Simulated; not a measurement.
# Atomic motion in the optical modes of KZnF₃

KZnF₃ in the cubic space group Pm3̄m; a = 4.128 Å. The arrows show how the atoms move in one of the vibrations at the zone centre; half a period later all arrows turn round. Modes computed with PBE by linear response (a plane-wave cutoff of 420 eV and 6 × 6 × 6 k-points), at the computed lattice constants.

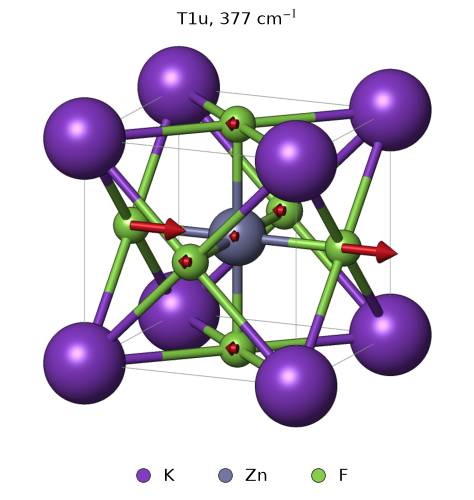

The T1u mode at 377 cm⁻¹ is threefold, so the motion can also point elsewhere; in it the K atom stays at rest and the Zn atom and the F atoms move. It absorbs infrared light. For polar vibrations these are the transverse frequencies; the longitudinal partner, which the crystal's own electric field lifts, lies higher.

Measured cost: 76 s on 4 threads of Intel Xeon at 2.50GHz (Skylake/Cascade Lake), shared host (DFPT phonons, PBE, KZnF3, 5 atoms, k-mesh 6×6×6, cutoff 420 eV).
